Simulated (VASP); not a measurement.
# MgO: band edges, masses and strain, part 7 of 7

Aim: the gap of MgO, the masses at its band edges and their response to strain. The start is a computed cell from the Materials Project.

VASP 6.6.1, plane waves and PAW; the level of theory is named at each step.

So far, least gap on mesh and path (eV): step 3 (bands on a dense mesh) 2.92; step 14 (k-mesh 10×10×10, points per path segment 16, strain along x 0.5 …) 2.87; step 18 (k-mesh 10×10×10, points per path segment 16, strain along y 0.5 …) 2.87; step 20 (k-mesh 10×10×10, points per path segment 16, strain along z …) 2.93; step 22 (k-mesh 10×10×10, points per path segment 16, strain along z 0.5 …) 2.91.

**23. Deformation of the gap**

This step: gap under strain, PBEsol; plane waves and PAW (VASP 6.6.1).

The slopes are differences of the gaps above.

No new run; the numbers come from the runs before.

Linear strain along the axis, or along all three; slopes differ where strain splits an edge or moves it to another point. Gap under strain:

```
     strain  gap at -0.5 % (eV)  gap unstrained (eV)  gap at +0.5 % (eV)  slope under compression (eV per unit strain)  slope under tension (eV per unit strain)
hydrostatic               3.032                 2.92               2.811                                        -22.34                                     -21.8
    along x                2.97                 2.92                2.87                                           -10                                    -10.04
    along y                2.97                 2.92                2.87                                           -10                                    -10.04
    along z               2.929                 2.92               2.909                                         -1.84                                      -2.2
```

**24. Orbitals for bands with HSE06**

This step: PBE; plane waves and PAW (Mg, O) (VASP 6.6.1).

The hybrid starts from PBE orbitals, which saves many expensive cycles.

File INCAR:

```
SYSTEM = MgO
PREC = Accurate
ENCUT = 520
EDIFF = 1E-05
NELM = 100
ISMEAR = 0
SIGMA = 0.02
LREAL = .FALSE.
ALGO = Normal
GGA = PE
NBANDS = 10
LORBIT = 11
LWAVE = .TRUE.
LCHARG = .FALSE.
KPAR = 4
```

File POSCAR:

```
MgO
1.0
    2.9380209520      0.0000000000      0.0000000000
   -1.4690104760      2.5444007810      0.0000000000
    0.0000000000      0.0000000000      2.6796800000
Mg O
1 1
Direct
    0.0000000000      0.0000000000      0.0000000000
    0.3333333330      0.6666666670      0.5000000000
```

File KPOINTS:

```
Automatic mesh
0
Gamma
6 6 6
0 0 0
```

The projector-augmented-wave data sets are Mg and O (PBE family, release 64).

Run with:

```
$ mpirun -np 4 vasp_std
```

The log of the run:

```text
[banner, memory and clock lines left out]
running    4 mpi-ranks, on    1 nodes
 distrk:  each k-point on    1 cores,    4 groups
 distr:  one band on    1 cores,    1 groups

 POSCAR found type information on POSCAR MgO
 POSCAR found :  2 types and       2 ions
 LDA part: xc-table for (Slater+PW92), standard interpolation
 POSCAR, INCAR and KPOINTS ok, starting setup
 FFT: planning ... GRIDC
 FFT: planning ... GRID_SOFT
 FFT: planning ... GRID
 WAVECAR not read
 entering main loop
       N       E                     dE             d eps       ncg     rms          rms(c)
DAV:   1     0.150704508228E+02    0.15070E+02   -0.45323E+03   640   0.702E+02
DAV:   2    -0.123926266361E+02   -0.27463E+02   -0.26137E+02   622   0.139E+02
DAV:   3    -0.129836859859E+02   -0.59106E+00   -0.59065E+00   660   0.190E+01
DAV:   4    -0.129850420292E+02   -0.13560E-02   -0.13560E-02   630   0.107E+00
DAV:   5    -0.129850465863E+02   -0.45571E-05   -0.45571E-05   678   0.598E-02    0.737E+00
DAV:   6    -0.112800282846E+02    0.17050E+01   -0.10212E+01   568   0.185E+01    0.242E+00
DAV:   7    -0.112467711746E+02    0.33257E-01   -0.79120E-02   594   0.260E+00    0.138E+00
DAV:   8    -0.112294853874E+02    0.17286E-01   -0.36816E-02   570   0.225E+00    0.251E-01
DAV:   9    -0.112292414322E+02    0.24396E-03   -0.22748E-04   636   0.121E-01    0.189E-01
DAV:  10    -0.112291789295E+02    0.62503E-04   -0.79453E-04   584   0.230E-01    0.119E-02
DAV:  11    -0.112291793608E+02   -0.43124E-06   -0.96425E-06   404   0.238E-02
   1 F= -.11229179E+02 E0= -.11229179E+02  d E =-.679434E-24
 writing wavefunctions
```

It took 1.4 s on 4 MPI ranks of Intel Xeon 6975P-C (Granite Rapids), shared host; peak memory 0.51 GiB; 3.2 s of CPU time.

OUTCAR, selected parts (step 24):

```text
   k-points           NKPTS =     28   k-points in BZ     NKDIM =     28   number of bands    NBANDS=     10

   NELECT =       8.0000    total number of electrons

 E-fermi :   3.4425

 k-point     1 :       0.0000    0.0000    0.0000
  band No.  band energies     occupation
      1     -14.1276      2.00000
      2       2.7029      2.00000
      3       2.7029      2.00000
      4       2.9044      2.00000
      5       6.3027      0.00000
      6      15.1726      0.00000
      7      18.8682      0.00000
      8      18.8682      0.00000
      9      23.1310      0.00000
    ...

  Total       -0.0774285     -0.0774285     -0.0863755      0.0000000     -0.0000000      0.0000000
  in kB       -6.1928157     -6.1928157     -6.9084070      0.0000000     -0.0000000      0.0000000
  external PRESSURE =      -6.4313461 kB  Pullay stress =       0.0000000 kB

 POSITION                                       TOTAL-FORCE (eV/Angst)
 -----------------------------------------------------------------------------------
      0.00000      0.00000      0.00000         0.000000     -0.000000      0.000000
     -0.00000      1.69627      1.33984        -0.000000      0.000000      0.000000
 -----------------------------------------------------------------------------------
    total drift:                                0.000002     -0.000001     -0.000000

  FREE ENERGIE OF THE ION-ELECTRON SYSTEM (eV)
  ---------------------------------------------------
  free  energy   TOTEN  =       -11.2291793608 eV

  energy  without entropy=      -11.2291793608  energy(sigma->0) =      -11.22917936

[... 6 parts as in an earlier step ...]

[... 10 further parts left out ...]
```

A gap read on the k-mesh alone can miss the band edges.

Numbers from this step:

- electronic steps: 11
- bands: 10
- irreducible k points: 28
- free energy (TOTEN): -11.23 eV
- Fermi energy: 3.442 eV
- pressure: -0.6431 GPa
- gap on the k-mesh: 2.996 eV
- least direct gap on the k-mesh: 3.398 eV

At this level the gap is 3.00 eV on the k-mesh of the self-consistent run, which can miss the band edges.

**25. Bands with HSE06**

This step: HSE06; plane waves and PAW (Mg, O) (VASP 6.6.1).

A quarter of screened exact exchange corrects much of the semilocal gap error; its cost forces a coarser mesh.

File INCAR:

```
SYSTEM = MgO
PREC = Accurate
ENCUT = 520
EDIFF = 1E-06
NELM = 100
ISMEAR = 0
SIGMA = 0.02
LREAL = .FALSE.
ALGO = Normal
LHFCALC = .TRUE.
AEXX = 0.25
GGA = PE
HFSCREEN = 0.2
LASPH = .TRUE.
NBANDS = 10
PRECFOCK = Fast
LORBIT = 11
LWAVE = .FALSE.
LCHARG = .FALSE.
KPAR = 4
ISIF = 2
```

POSCAR is that of step 24.

KPOINTS is that of step 24.

File KPOINTS_OPT:

```
Line mode
8
Line-mode
Reciprocal
  0.00000000   0.00000000   0.00000000 GAMMA
  0.50000000   0.00000000   0.00000000 M

  0.50000000   0.00000000   0.00000000 M
  0.33333333   0.33333333   0.00000000 K

  0.33333333   0.33333333   0.00000000 K
  0.00000000   0.00000000   0.00000000 GAMMA

  0.00000000   0.00000000   0.00000000 GAMMA
  0.00000000   0.00000000   0.50000000 A

  0.00000000   0.00000000   0.50000000 A
  0.50000000   0.00000000   0.50000000 L

  0.50000000   0.00000000   0.50000000 L
  0.33333333   0.33333333   0.50000000 H

  0.33333333   0.33333333   0.50000000 H
  0.00000000   0.00000000   0.50000000 A

  0.50000000   0.00000000   0.50000000 L
  0.50000000   0.00000000   0.00000000 M

  0.33333333   0.33333333   0.00000000 K
  0.33333333   0.33333333   0.50000000 H
```

The run starts from files that an earlier step left in the folder.

Run with:

```
$ mpirun -np 4 vasp_std
```

The log of the run:

```text
[banner, memory and clock lines left out]
running    4 mpi-ranks, on    1 nodes
 distrk:  each k-point on    1 cores,    4 groups
 distr:  one band on    1 cores,    1 groups

 POSCAR found type information on POSCAR MgO
 POSCAR found :  2 types and       2 ions
 LDA part: xc-table for (Slater+PW92), standard interpolation
 found WAVECAR, reading the header
 POSCAR, INCAR and KPOINTS ok, starting setup
 FFT: planning ... GRIDC
 FFT: planning ... GRID_SOFT
 FFT: planning ... GRID
 reading WAVECAR
 the WAVECAR file was read successfully
 initial charge from wavefunction
 entering main loop
       N       E                     dE             d eps       ncg     rms          rms(c)
DAV:   1    -0.134832286282E+02   -0.13483E+02   -0.38492E-01   560   0.411E+00    0.311E-01
DAV:   2    -0.134843316280E+02   -0.11030E-02   -0.35830E-03   624   0.510E-01    0.219E-01
DAV:   3    -0.134836315681E+02    0.70006E-03   -0.86586E-04   602   0.168E-01    0.145E-01
DAV:   4    -0.134834173045E+02    0.21426E-03   -0.88281E-05   594   0.858E-02    0.880E-02
DAV:   5    -0.134833371209E+02    0.80184E-04   -0.34802E-05   592   0.678E-02    0.486E-02
DAV:   6    -0.134833115476E+02    0.25573E-04   -0.11104E-05   594   0.376E-02    0.275E-02
DAV:   7    -0.134833030215E+02    0.85261E-05   -0.38180E-06   594   0.197E-02    0.163E-02
DAV:   8    -0.134833002985E+02    0.27230E-05   -0.15174E-06   576   0.122E-02    0.976E-03
DAV:   9    -0.134832994607E+02    0.83782E-06   -0.49122E-07   292   0.751E-03
   1 F= -.13483299E+02 E0= -.13483299E+02  d E =-.275118E-39
 Start KPOINTS_OPT (optional k-point list driver)
k-point batch [1-28\72]
       N       E                     dE             ncg
DAV:   1     0.684829886315E+02   -0.52384E+04      616
DAV:   2    -0.813456888658E+03   -0.88194E+03      646
DAV:   3    -0.839722597368E+03   -0.26266E+02      690
DAV:   4    -0.839919637046E+03   -0.19704E+00      718
DAV:   5    -0.839920056378E+03   -0.41933E-03      746
DAV:   6    -0.839920057645E+03   -0.12666E-05      754
DAV:   7    -0.839920057651E+03   -0.56431E-08      674
[...]
k-point batch [57-72\72]
       N       E                     dE             ncg
DAV:   1     0.477784478195E+04   -0.62512E+04      368
DAV:   2     0.431685424213E+04   -0.46099E+03      364
DAV:   3     0.430463929443E+04   -0.12215E+02      368
DAV:   4     0.430454439853E+04   -0.94896E-01      388
DAV:   5     0.430454414975E+04   -0.24877E-03      394
DAV:   6     0.430454414896E+04   -0.79130E-06      378
```

It took 1.9 min on 4 MPI ranks; peak memory 1 GiB.

Parts of OUTCAR (step 25):

```text
   k-points           NKPTS =     28   k-points in BZ     NKDIM =    216   number of bands    NBANDS=     10

   NELECT =       8.0000    total number of electrons

  exchange ACFDT corr.  =         0.00000000  see jH, gK, PRB 81, 115126

 E-fermi :   2.2981

 k-point     1 :       0.0000    0.0000    0.0000
  band No.  band energies     occupation
      1     -16.9007      2.00000
      2       1.4838      2.00000
      3       1.4838      2.00000
      4       1.6871      2.00000
      5       6.6894      0.00000
      6      15.8168      0.00000
      7      19.6196      0.00000
      8      19.6196      0.00000
      9      23.9344      0.00000
    ...

  Total       -0.6957122     -0.6957122     -0.8747189      0.0000000      0.0000000      0.0000000
  in kB      -55.6438123    -55.6438123    -69.9609601      0.0000000      0.0000000      0.0000000
  external PRESSURE =     -60.4161949 kB  Pullay stress =       0.0000000 kB

 POSITION                                       TOTAL-FORCE (eV/Angst)
 -----------------------------------------------------------------------------------
      0.00000      0.00000      0.00000         0.000000      0.000000      0.000000
     -0.00000      1.69627      1.33984         0.000000      0.000000      0.000000
 -----------------------------------------------------------------------------------
    total drift:                                0.000001     -0.000000      0.000000

  FREE ENERGIE OF THE ION-ELECTRON SYSTEM (eV)
  ---------------------------------------------------
  free  energy   TOTEN  =       -13.4832994607 eV

  energy  without entropy=      -13.4832994607  energy(sigma->0) =      -13.48329946

[... 7 parts as in an earlier step ...]

[... 9 further parts left out ...]
```

This step gave:

```
electronic steps                  : 9
free energy (TOTEN)               : -13.48 eV
Fermi energy                      : 2.298 eV
pressure                          : -6.042 GPa
least gap on mesh and path        : 4.572 eV
least direct gap on mesh and path : 5.002 eV
```

Electronic bands along the path, in eV, zero at the valence-band top; v1 is the highest filled band, c1 the lowest empty one:

```
    point     v3     v2     v1     c1     c2
        Γ  -0.63  -0.63  -0.43   4.57  13.70
        M  -5.20  -1.42  -0.05   8.29  12.64
        K  -3.93  -3.89   0.00  10.30  13.40
        Γ  -0.63  -0.63  -0.43   4.57  13.70
        A  -5.69  -0.09  -0.09  10.09  10.97
        L  -4.00  -3.61  -0.89   7.46  13.27
        H  -3.79  -2.69  -2.64   8.00  12.34
        A  -5.69  -0.09  -0.09  10.09  10.97
jump to L  -4.00  -3.61  -0.89   7.46  13.27
        M  -5.20  -1.42  -0.05   8.29  12.64
jump to K  -3.93  -3.89   0.00  10.30  13.40
        H  -3.79  -2.69  -2.64   8.00  12.34
```

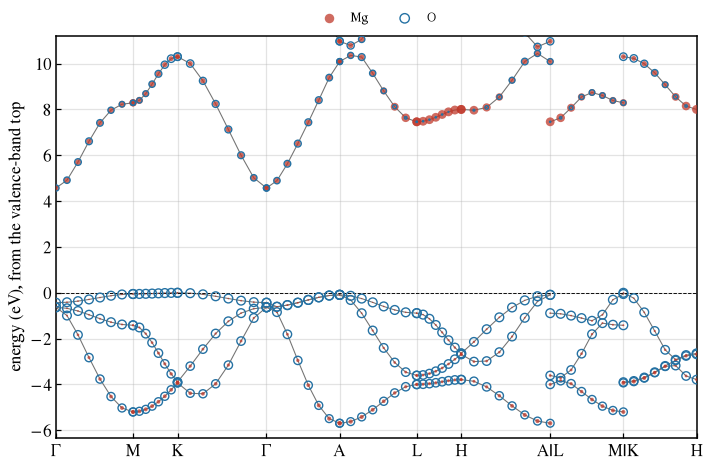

Electronic bands along the path; dots are coloured as in the legend, and their area grows with the weight.

The path shows an indirect gap of 4.57 eV (valence top at K, conduction bottom at Γ). The least direct gap is 5.00 eV.

**26. Results**

```yaml
gap_pbesol: 2.92 eV
gap_hse06_without_spin_orbit_coupling: 4.57 eV
electron_masses_over_edge_bands_and_x_y_z: 0.28 to 0.30 electron masses
hole_masses_over_edge_bands_and_x_y_z: 0.46 to 12 electron masses
mean_electronic_dielectric_constant: 3.44
```

In this P-6m2 structure, which need not be the stable phase, the PBEsol gap is 2.92 eV and indirect; the smallest direct gap is 3.33 eV. HSE06, on a coarser mesh, gives 4.57 eV, 1.65 eV more. The two step lengths give masses within 0 % of each other, so the edges are near parabolic along x, y and z; other directions were not tested. Stretching all axes by 0.5 % moves the gap by -109 meV. Where a small direct gap sets a mass, a semilocal functional that makes the gap too small makes the mass too light; phonons, excitons and temperature are left out.

[Lines on the potential files, build, host, timing and source positions are cut from VASP's logs without a mark.]

[Logs are printed without paths, hosts, clocks, repeated set-up lines and the standing remarks that a program may print on its own settings, such as how far it seeks lower states.]

[Hosts, paths, dates, database ids (printed as entryN), source tags and the programs' standing remarks are cut or masked in the printed files.]

[In band tables of VASP the shares of atoms and orbitals are scaled to a sum of 1 inside the atoms' spheres.]
